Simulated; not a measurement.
# Refractive index and extinction of ZnGeP₂

ZnGeP₂ in the tetragonal space group I4̄2d; a = 5.460 Å and c = 10.760 Å. The program computed the response with LDA, for independent particles, on a mesh of 8 × 8 × 8 k-points with the bands interpolated in between, with Gaussian lines of 0.17 eV full width. The curves follow from the dielectric function for the field along the optic axis.

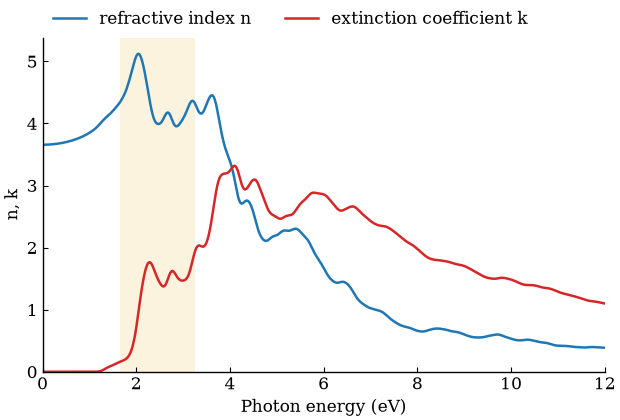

Far below the gap n is 3.66, and at 0.9 eV it has grown to 3.81. The smallest vertical gap is 1.30 eV. n is largest at 2.0 eV, with 5.12. Visible light is shaded.

The attraction between electron and hole is left out; it would move strength to lower energies. Local fields are left out too. The gap of LDA is as a rule too small: direct transitions that show just above it here may need more energy in the real crystal.

Measured cost: 95 s on 8 threads of Intel Xeon at 2.70GHz, shared host (SCF, optical response and bands, LDA, ZnGeP2, 8 atoms, k-mesh 6×6×6, cutoff 420 eV, dense mesh 8×8×8).
